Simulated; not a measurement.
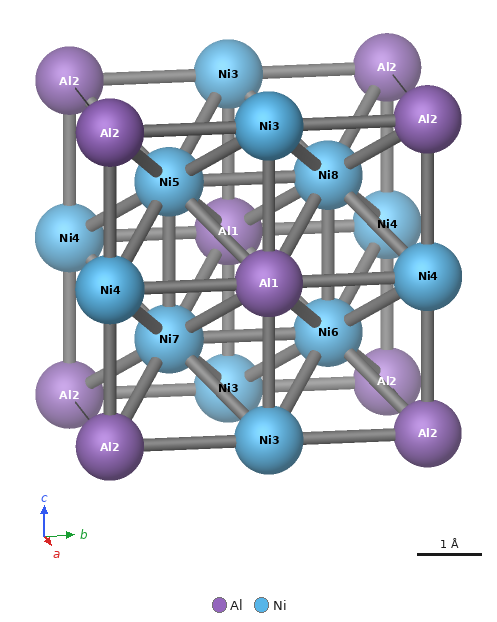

*The structure as given in the input (ball-and-stick view of the cell of the calculation, seen slightly off an axis; atoms are numbered from 1 in the order of the input).*

# Single-point calculation, with input and output: AlNi$_{3}$

AlNi$_{3}$ (Pm-3m, 8 atoms in the cell), computed with DFT PBE, scalar-relativistic, plane waves, PAW, spin-polarised.

The structure derives from a Materials Project entry. It belongs to a series of runs on one base structure; here: the relaxed cell repeated 2 times. Figures and captions count atoms from 1; the log counts them from 0 in places.

### Input
```yaml
crystal:
  lattice:
    - [-3.5666788918, 0.0, 0.0]
    - [0.0, 3.5666788918, 3.5666788918]
    - [0.0, 3.5666788918, -3.5666788918]
  atoms:
    - { symbol: Al, position: [1.0, 0.5, 0.5] }
    - { symbol: Al, position: [1.0, 0.0, 0.0] }
    - { symbol: Ni, position: [0.0, 0.5, 0.0], spin: 0.3 }
    - { symbol: Ni, position: [0.0, 0.0, 0.5], spin: 0.3 }
    - { symbol: Ni, position: [0.5, 0.25, 0.75], spin: 0.3 }
    - { symbol: Ni, position: [0.5, 0.75, 0.25], spin: 0.3 }
    - { symbol: Ni, position: [0.5, 0.25, 0.25], spin: 0.3 }
    - { symbol: Ni, position: [0.5, 0.75, 0.75], spin: 0.3 }
basis:
  ecutwfc: 420
kpoints:
  mp_grid: { grid: [14, 10, 10] }
hamiltonian:
  xc: pbe
scf:
  occupations: { method: gaussian, width: 0.15 }
output:
  forces: true
  stress: true
  eigenvalues: true
  populations: true
  write_density: true
  write_potential: true
  elf: true
  volumetric_format: npy
magnetization:
  spin_polarized: true
```

Run on 2 threads of Intel Xeon @ 2.50GHz (Skylake/Cascade Lake), 189 GiB of memory available, shared host.

Launched with:
```bash
dft run input.yaml --threads 2 --pin off --max-ram 5120MiB --backend cpu --events-out ev --progress --plain --runs-dir out
```

### Log
```
Engine: dft, x86_64-unknown-linux-gnu
Pseudopotentials: kind: paw
Pseudopotential: Al, paw, valence charge 3, recommended cutoff 420 eV (normal), Al.paw
Pseudopotential: Ni, paw, valence charge 18, recommended cutoff 420 eV (normal), Ni.paw
Functional definition: PBE
  parameter kappa = 0.804
  parameter beta = 0.06672455060314922
  exchange = pbe_x(kappa = kappa, mu = beta*pi^2/3)
  correlation = pbe_c(beta = beta)
Crystal: 8 atoms, lattice volume = 90.745 Å³
Basis set: ecut = 420 eV, 1783 PW (Γ), exchange–correlation on 48×72×72 points (8 copies of the dense FFT grid, shifted against one another)
Bands: 70, of which v1, the nominal top of the filled ones, is band 57 counted from 1 (56 counted from 0)
Symmetry: 32 space group operations
Space group: Pm-3m (ITA 221), of the structure as read, at distance tolerance 4.5e-5 Å
Magnetic group: BNS 221.92 (UNI 1594), of the structure as read, at distance tolerance 4.5e-5 Å
k-points: 168 of 1400
Non-local potential: Al, projectors of the file, l = 0: 2, l = 1: 2, l = 2: 1
Non-local potential: Ni, projectors of the file, l = 0: 3, l = 1: 2, l = 2: 3, l = 3: 1
PAW form: soft (Blöchl's): semilocal exchange-correlation on the pseudo side does not see the compensation charge
PAW one-centre angular grid: Al, 110 points (default); XC on 64 Gauss nodes
PAW one-centre angular grid: Ni, 590 points (default); XC on 64 Gauss nodes
Initial density: superposition of atomic densities (chi_scale 0.1, normalization cell)
Starting moments: Σ|m| = 1.8 μB on 6 of 8 sites
Initial wavefunctions: pseudopotential atomic-orbital guess
Functional: x = pbe(κ = 0.804, μ = 0.2195149727645171), c = pbe(β = 0.06672455060314922)
iter 1 solved again at ethr=2.76e-3 eV; its pass at ethr=3.10e-3 eV (dr2=3.14e0 eV) is discarded
SCF iter   1: F=—  HF=-36110.900689 eV  |F-HF|=—  |Δ(HF+E_count)|=         —  Δρ=4.12e-2 (↑4.03e-2 ↓4.12e-2)  dr2=3.16e0  dr2_m=2.90e-2  M=1.325 μB ∫|m|=1.569 μB  β_m=0.30  ethr=2.76e-3  ⟨swp⟩=1.6  Hψ=106405  notcnv=0
Mixer restart at iter 1: flushing history
preconditioner: auto → Kerker (q_TF=auto, 2.834 Å⁻¹)  [metal: Δε(μ)=0.001 eV  Ē_g=6.935 eV  σ=0.150 eV  W_gap=0.00  n_scr=38 (ndim 8)  ℏωp=31.7 eV  f_vac=0.000  D(μ)=8.00/eV (n_scr^D=104)]
spin=Collinear: Kerker preconditioning applied to the charge; magnetization (m = ρ↑ − ρ↓) channel mixes plain (no charge-response kernel on spin).
SCF iter   2: F=—  HF=-36110.490957 eV  |F-HF|=—  |Δ(HF+E_count)|=   4.10e-1  Δρ=2.25e-2 (↑2.25e-2 ↓1.90e-2)  dr2=8.14e-1  dr2_m=5.29e-2  M=1.652 μB ∫|m|=1.912 μB  β_m=0.28  ethr=2.76e-3  ⟨swp⟩=2.0  Hψ=36879  notcnv=0
SCF iter   3: F=—  HF=-36112.406360 eV  |F-HF|=—  |Δ(HF+E_count)|=    1.92e0  Δρ=1.93e-2 (↑1.93e-2 ↓1.57e-2)  dr2=7.70e-1  dr2_m=3.35e-2  M=1.636 μB ∫|m|=1.919 μB  β_m=0.39  ethr=7.14e-4  ⟨swp⟩=2.0  Hψ=29297  notcnv=0  defer=1870
SCF iter   4: F=—  HF=-36115.212662 eV  |F-HF|=—  |Δ(HF+E_count)|=    2.81e0  Δρ=1.68e-2 (↑1.68e-2 ↓1.52e-2)  dr2=8.65e-1  dr2_m=5.79e-3  M=1.540 μB ∫|m|=1.856 μB  β_m=0.44  ethr=6.75e-4  ⟨swp⟩=2.3  Hψ=34250  notcnv=0  defer=1879
SCF iter   5: F=—  HF=-36116.382839 eV  |F-HF|=—  |Δ(HF+E_count)|=    1.17e0  Δρ=6.49e-3 (↑5.10e-3 ↓6.49e-3)  dr2=1.30e-1  dr2_m=7.54e-3  M=1.480 μB ∫|m|=1.805 μB  β_m=0.62  ethr=6.75e-4  ⟨swp⟩=2.0  Hψ=37674  notcnv=0  defer=1981
SCF iter   6: F=—  HF=-36116.805170 eV  |F-HF|=—  |Δ(HF+E_count)|=   4.22e-1  Δρ=4.54e-3 (↑4.54e-3 ↓4.09e-3)  dr2=3.36e-2  dr2_m=1.44e-4  M=1.357 μB ∫|m|=1.716 μB  β_m=0.81  ethr=1.14e-4  ⟨swp⟩=2.1  Hψ=37999  notcnv=0  defer=1981
SCF iter   7: F=—  HF=-36116.821354 eV  |F-HF|=—  |Δ(HF+E_count)|=   1.62e-2  Δρ=4.05e-3 (↑3.83e-3 ↓4.05e-3)  dr2=3.46e-2  dr2_m=1.15e-4  M=1.380 μB ∫|m|=1.743 μB  β_m=0.59  ethr=2.94e-5  ⟨swp⟩=2.0  Hψ=45825  notcnv=0  defer=1995
SCF iter   8: F=—  HF=-36116.817128 eV  |F-HF|=—  |Δ(HF+E_count)|=   4.23e-3  Δρ=1.03e-3 (↑1.03e-3 ↓6.35e-4)  dr2=1.58e-3  dr2_m=1.03e-4  M=1.380 μB ∫|m|=1.744 μB  β_m=0.65  ethr=2.94e-5  ⟨swp⟩=2.0  Hψ=32809  notcnv=0  defer=1980
SCF iter   9: F=—  HF=-36116.818194 eV  |F-HF|=—  |Δ(HF+E_count)|=   1.07e-3  Δρ=7.53e-4 (↑7.53e-4 ↓4.43e-4)  dr2=9.95e-4  dr2_m=2.42e-5  M=1.383 μB ∫|m|=1.746 μB  β_m=0.82  ethr=1.39e-6  ⟨swp⟩=2.3  Hψ=31853  notcnv=0  defer=1980
SCF iter  10: F=—  HF=-36116.819545 eV  |F-HF|=—  |Δ(HF+E_count)|=   1.35e-3  Δρ=8.75e-5 (↑8.75e-5 ↓5.73e-5)  dr2=1.35e-5  dr2_m=8.14e-7  M=1.386 μB ∫|m|=1.749 μB  β_m=0.91  ethr=8.73e-7  ⟨swp⟩=2.0  Hψ=34036  notcnv=0  defer=1980
SCF iter  11: F=—  HF=-36116.819592 eV  |F-HF|=—  |Δ(HF+E_count)|=   4.72e-5  Δρ=2.58e-5 (↑2.12e-5 ↓2.58e-5)  dr2=9.66e-7  dr2_m=1.49e-7  M=1.386 μB ∫|m|=1.749 μB  β_m=0.95  ethr=1.18e-8  ⟨swp⟩=2.0  Hψ=34484  notcnv=0  defer=1980
SCF iter  12: F=—  HF=-36116.819592 eV  |F-HF|=—  |Δ(HF+E_count)|=   1.20e-7  Δρ=3.94e-5 (↑2.13e-5 ↓3.94e-5)  dr2=2.31e-6  dr2_m=7.82e-8  M=1.386 μB ∫|m|=1.749 μB  β_m=0.95  ethr=8.47e-10  ⟨swp⟩=2.0  Hψ=35891  notcnv=0  defer=1980
SCF iter  13: F=—  HF=-36116.819592 eV  |F-HF|=—  |Δ(HF+E_count)|=   3.71e-8  Δρ=7.81e-6 (↑5.35e-6 ↓7.81e-6)  dr2=9.82e-8  dr2_m=3.67e-9  M=1.386 μB ∫|m|=1.748 μB  β_m=0.98  ethr=8.47e-10  ⟨swp⟩=2.0  Hψ=34568  notcnv=0  defer=1980
SCF iter  14: F=—  HF=-36116.819592 eV  |F-HF|=—  |Δ(HF+E_count)|=   3.41e-9  Δρ=4.51e-6 (↑1.47e-6 ↓4.51e-6)  dr2=2.24e-8  dr2_m=2.32e-9  M=1.386 μB ∫|m|=1.748 μB  β_m=0.99  ethr=8.62e-11  ⟨swp⟩=2.2  Hψ=31719  notcnv=0  defer=1980
SCF iter  15: F=-36116.819592 eV  HF=-36116.819592 eV  |F-HF|=2.14e-8  |Δ(HF+E_count)|=   3.85e-9  Δρ=3.76e-6 (↑2.45e-6 ↓3.76e-6)  dr2=2.38e-8  dr2_m=3.82e-10  M=1.386 μB ∫|m|=1.748 μB  ethr=1.96e-11  ⟨swp⟩=11.4  Hψ=149644  notcnv=0
SCF 1 converged in 15 iterations: F = -36116.819592 eV  dr2 = 2.38e-8
  greatest PAW one-centre occupation: 1.001 electrons in one spin orbital (limit 2), on the Ni atom at site 5 (counted from 0), in its partial waves of l = 1
```

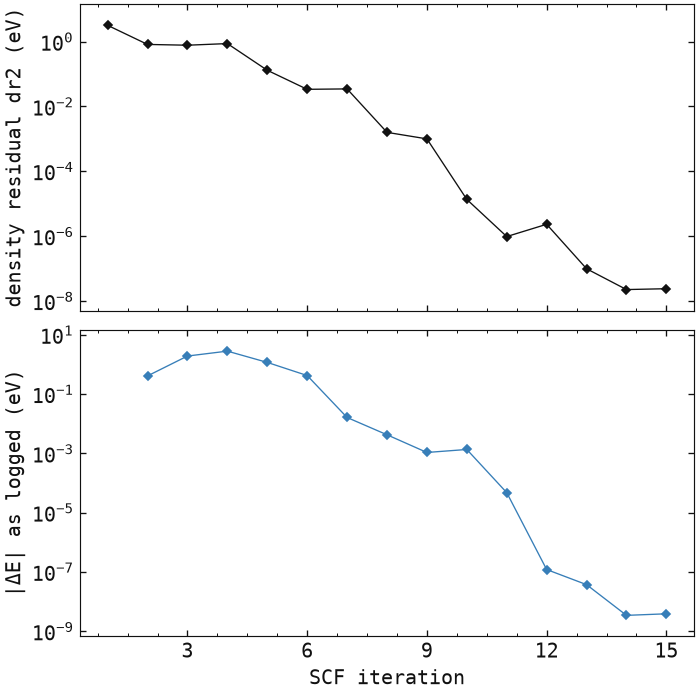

*Convergence of the self-consistent field: density residual dr2 and size of the energy change against the SCF iteration.*

The residual comes down, with one marked jump up, by a factor of about 2.5, at step 12.

```
SCF converged after 15 iterations
Magnetization: 1.3861 μB (57.6931 up, 56.3069 down)
Absolute magnetization: 1.7494 μB (∫|ρ↑−ρ↓|, with the PAW one-centre terms)
Spin contamination: 0.0301 ħ² per cell (⟨S²⟩ above its minimum at these occupations)
Per-site moments (μB) at R_I (Å): [(-0.01621325511925581, 1.040334417666514), (-0.016213255119256576, 1.040334417666514), (0.2573120882023753, 1.040334417666514), (0.25731208820237533, 1.040334417666514), (0.25775834693773286, 1.040334417666514), (0.2577583469377329, 1.040334417666514), (0.2577583469377329, 1.040334417666514), (0.2577583469377329, 1.040334417666514)]
Free energy (F): -36116.819592 eV
Harris-Foulkes:  -36116.819592 eV  (|F-HF|=2.14e-8)
Internal energy: -36116.741582 eV  (E = F + TS)
E sigma→0 (E₀):  -36116.780587 eV
Entropy (-TS):   -0.078011 eV (-9.751 meV/atom)
Fermi energy:    15.737966 eV
--- Per-component energies (eV) ---
  E_band       = -1876.634356
  E_kinetic    = 1752.467773
  E_local      = -24069.678586  (includes V_loc(G=0)·N_el)
  E_nonlocal   = 3835.836142
  E_hartree    = 10247.099752
  E_xc         = -592.612357
  E_vxc        = -719.756558  (∫ρ·V_xc dr)
  E_paw        = -10718.690232  (= ΣΔE_a)
  E_vpaw       = -3169.675865  (= ΣTr[D̂ρ^β])
  E_aug_tail   = 0.002817  (compensation charges beyond the density's cutoff)
  E_ewald      = -16571.166892
  E_smearing   = -0.078011  (= −TS)
  E_closure    = -0.000000  (closes the sum)
  Σ components = -36116.819592   (vs F -36116.819592, Δ=0.00e0)
--- Forces (eV/Å), atoms counted from 1 ---
  atom   1  Al    -0.00000000    -0.00000000     0.00000000
  atom   2  Al    -0.00000000     0.00000000     0.00000000
  atom   3  Ni    -0.00000000    -0.00000000     0.00000000
  atom   4  Ni     0.00000000     0.00000000     0.00000000
  atom   5  Ni    -0.00000000    -0.00000000     0.00000000
  atom   6  Ni    -0.00000000     0.00000000     0.00000000
  atom   7  Ni    -0.00000000     0.00000000     0.00000000
  atom   8  Ni    -0.00000000     0.00000000     0.00000000
  max |Σ_I F_I| component: 1.17e-28 eV/Å
--- Stress (GPa, compression-positive) ---
        0.031665      -0.000000       0.000000
       -0.000000       0.018863       0.000000
       -0.000000      -0.000000       0.018863
  P = ⅓ Tr σ = 0.0231 GPa (0.231 kbar)
--- Band table (eV; the first three rows and the last of 336) ---
  k-point 0 ↑: bands = ["-87.3821", "-87.3635", "-87.3635", "-87.3628", "-87.3542", "-87.3537", "-47.8268", "-47.8268", "-47.8264", "-47.8206", "-47.8052", "-47.7649", "-47.7649", "-47.7639", "-47.7639", "-47.7545", "-47.7545", "-47.7545", "-47.7491", "-47.7105", "-47.6969", "-47.6965", "-47.6965", "-47.6960", "5.7617", "10.1356", "10.7834", "10.7834", "11.4279", "12.1002", "12.1005", "12.4006", "12.4515", "12.4521", "12.4521", "12.6411", "13.0606", "13.2483", "13.2483", "13.7480", "13.7480", "14.3391", "14.3683", "14.3683", "14.3683", "14.4438", "14.4438", "14.5368", "14.7607", "14.7870", "15.1607", "15.1812", "15.1816", "15.4813", "15.6581", "15.6590", "15.6590", "16.5557", "16.5557", "16.5558", "16.5586", "16.5586", "22.2155", "22.2156", "22.9313", "23.8137", "23.8187", "23.8187", "24.1536", "26.8638"]
  k-point 1 ↑: bands = ["-87.3818", "-87.3654", "-87.3633", "-87.3612", "-87.3544", "-87.3538", "-47.8265", "-47.8255", "-47.8247", "-47.8194", "-47.8050", "-47.7692", "-47.7656", "-47.7637", "-47.7636", "-47.7553", "-47.7547", "-47.7540", "-47.7441", "-47.7119", "-47.6987", "-47.6974", "-47.6967", "-47.6966", "5.8226", "9.8201", "10.8261", "10.9047", "11.4481", "12.0825", "12.1199", "12.4540", "12.4613", "12.4745", "12.4773", "12.6445", "13.0495", "13.2066", "13.2589", "13.6901", "13.8040", "14.3092", "14.3335", "14.3640", "14.3773", "14.3988", "14.4696", "14.5976", "14.7728", "14.8106", "15.1549", "15.1738", "15.1812", "15.4514", "15.4843", "15.5098", "15.6456", "16.4822", "16.5637", "16.6139", "16.7686", "16.7968", "22.2702", "22.4210", "23.0042", "23.1002", "23.8907", "24.0375", "24.4224", "26.5331"]
  k-point 2 ↑: bands = ["-87.3809", "-87.3678", "-87.3626", "-87.3594", "-87.3551", "-87.3540", "-47.8258", "-47.8228", "-47.8186", "-47.8173", "-47.8028", "-47.7783", "-47.7680", "-47.7630", "-47.7599", "-47.7579", "-47.7554", "-47.7524", "-47.7356", "-47.7162", "-47.7050", "-47.6987", "-47.6982", "-47.6968", "6.0044", "9.1967", "10.9493", "11.0835", "11.5028", "12.0271", "12.1756", "12.4606", "12.4879", "12.5408", "12.5822", "12.6420", "13.0515", "13.1014", "13.2970", "13.5445", "13.9473", "14.1463", "14.2389", "14.3077", "14.4039", "14.4305", "14.5483", "14.7179", "14.7403", "14.9251", "15.0052", "15.1434", "15.1507", "15.2476", "15.2596", "15.4004", "15.6059", "16.3028", "16.5787", "16.6893", "17.3097", "17.3833", "22.0983", "22.3518", "22.9974", "23.6376", "23.7524", "24.1046", "24.8199", "26.0063"]
  k-point 167 ↓: bands = ["-87.0381", "-87.0381", "-87.0381", "-87.0381", "-87.0380", "-87.0380", "-47.5291", "-47.5291", "-47.4735", "-47.4735", "-47.4735", "-47.4735", "-47.4722", "-47.4722", "-47.4721", "-47.4721", "-47.4397", "-47.4397", "-47.4177", "-47.4177", "-47.3835", "-47.3835", "-47.3295", "-47.3295", "10.1206", "10.1206", "10.8163", "10.8163", "10.8164", "10.8164", "12.4075", "12.4075", "12.7579", "12.7579", "13.3734", "13.3734", "13.4982", "13.4982", "13.4982", "13.4982", "14.0840", "14.0840", "14.0842", "14.0842", "14.5882", "14.5882", "14.6190", "14.6190", "14.6190", "14.6190", "14.6488", "14.6488", "14.9707", "14.9707", "15.1632", "15.1632", "15.2956", "15.2956", "16.8462", "16.8462", "16.8463", "16.8463", "23.8350", "23.8350", "23.8596", "23.8596", "23.8597", "23.8597", "24.1371", "24.1371"]
--- Löwdin populations: 8 sites ---
  site symbol       q [e]    m [muB]
     0     Al      3.5584    -0.0435
     1     Al      3.5584    -0.0435
     2     Ni     17.6233     0.2544
     3     Ni     17.6233     0.2544
     4     Ni     17.6233     0.2549
     5     Ni     17.6233     0.2549
     6     Ni     17.6233     0.2549
     7     Ni     17.6233     0.2549
  spilling = 0.010030 (of n_electrons = 114.000000)
```

### File populations.tsv
```
# site	symbol	l	j	q_up	q_dn
# orbitals = lowdin
# n_electrons = 114.000000
# spilling = 0.010030
0	Al	0_3S	-	0.585137	0.583765
0	Al	1_3P	-	1.172326	1.217185
1	Al	0_3S	-	0.585137	0.583765
1	Al	1_3P	-	1.172326	1.217185
2	Ni	0_3S	-	0.994044	0.994138
2	Ni	0_4S	-	0.364146	0.370134
2	Ni	1_3P	-	2.997379	2.997475
2	Ni	2_3D	-	4.583317	4.322710
3	Ni	0_3S	-	0.994044	0.994138
3	Ni	0_4S	-	0.364146	0.370134
3	Ni	1_3P	-	2.997379	2.997475
3	Ni	2_3D	-	4.583317	4.322710
4	Ni	0_3S	-	0.994044	0.994138
4	Ni	0_4S	-	0.364132	0.370121
4	Ni	1_3P	-	2.997379	2.997475
4	Ni	2_3D	-	4.583504	4.322464
5	Ni	0_3S	-	0.994044	0.994138
5	Ni	0_4S	-	0.364132	0.370121
5	Ni	1_3P	-	2.997379	2.997475
5	Ni	2_3D	-	4.583504	4.322464
6	Ni	0_3S	-	0.994044	0.994138
6	Ni	0_4S	-	0.364132	0.370121
6	Ni	1_3P	-	2.997379	2.997475
6	Ni	2_3D	-	4.583504	4.322464
7	Ni	0_3S	-	0.994044	0.994138
7	Ni	0_4S	-	0.364132	0.370121
7	Ni	1_3P	-	2.997379	2.997475
7	Ni	2_3D	-	4.583504	4.322464
```

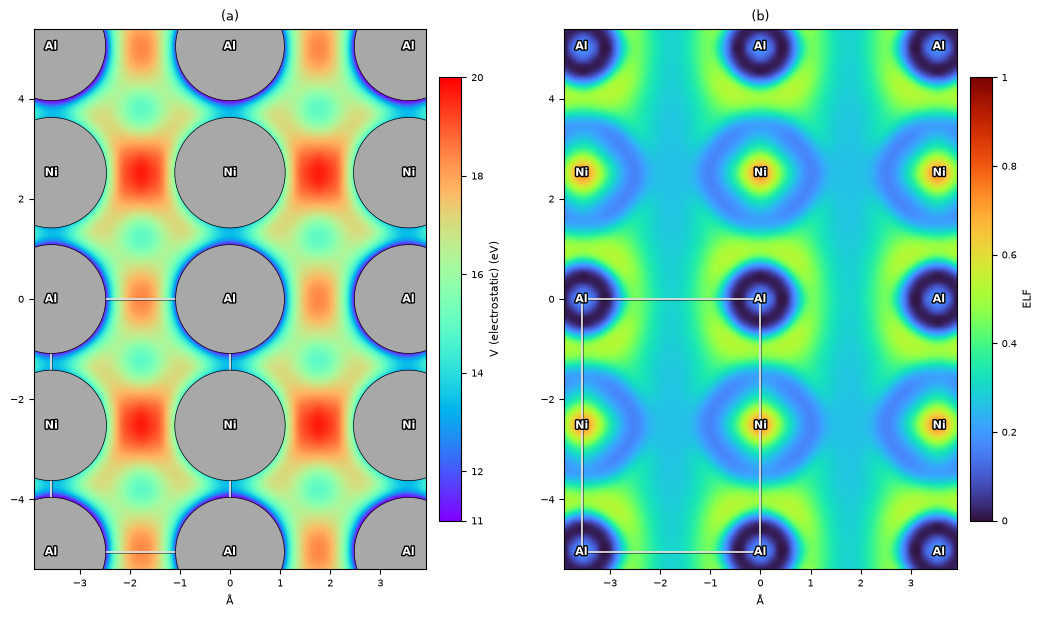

*(a) electrostatic potential (local pseudopotential plus Hartree) felt by an electron; (b) electron localisation function on the (010) plane of the calculation cell. Grey discs, where drawn, cover atomic cores.*

The section cuts through Al and Ni sites. The strong features right at Ni lie inside the PAW spheres (semicore, d or f shells) and say nothing about bonding. Outside the cores the potential energy rises away from the atoms and is highest about 1.8 Å from the nearest atoms; outside the discs it spans about 8 eV, and its zero is arbitrary. Core electrons are frozen (PAW), so the fields are smoothed inside the atomic spheres.

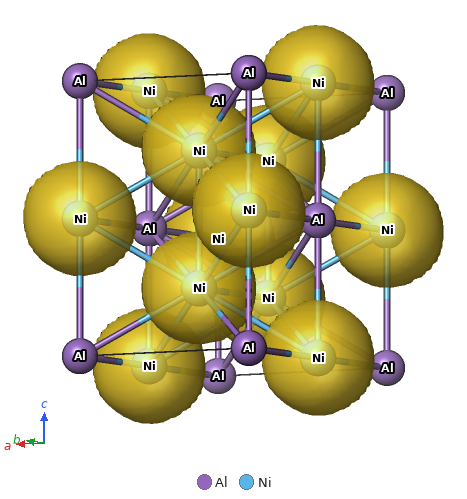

*Isosurface of the valence charge density (pseudo) at 0.4 e/Å³ (yellow), seen at an oblique angle. Sticks mark near contacts. The outline is the calculation cell.*

At this value the density breaks into separate islands; it holds about 85 % of the electrons treated as valence (semicore included). It is pinched off along the Al–Ni (2.52 Å) and Ni–Ni (2.52 Å) contacts. On the grid the lowest density along these lines, outside the cores, is 0.24 e/Å³ (Al–Ni, 2.52 Å) and 0.32 e/Å³ (Ni–Ni, 2.52 Å).

### Results in brief

```json
{"quantity": "outcome", "value": "converged"}
{"quantity": "space group (tolerance 0.01 Å)", "value": "Pm-3m (221)"}
{"quantity": "electrons treated", "value": "114"}
{"quantity": "free energy", "value": "−36116.8196 eV"}
{"quantity": "Fermi energy", "value": "15.738 eV"}
{"quantity": "gap on the k-point mesh", "value": "none (metallic)"}
{"quantity": "net moment of the cell", "value": "1.39 μB"}
{"quantity": "integrated absolute moment", "value": "1.75 μB"}
{"quantity": "pressure", "value": "0.02 GPa"}
{"quantity": "largest force (length of the vector)", "value": "under 0.001 eV/Å"}
{"quantity": "wall time", "value": "6.2 min (CPU time 10 min)"}
{"quantity": "peak memory", "value": "1.5 GiB"}
```
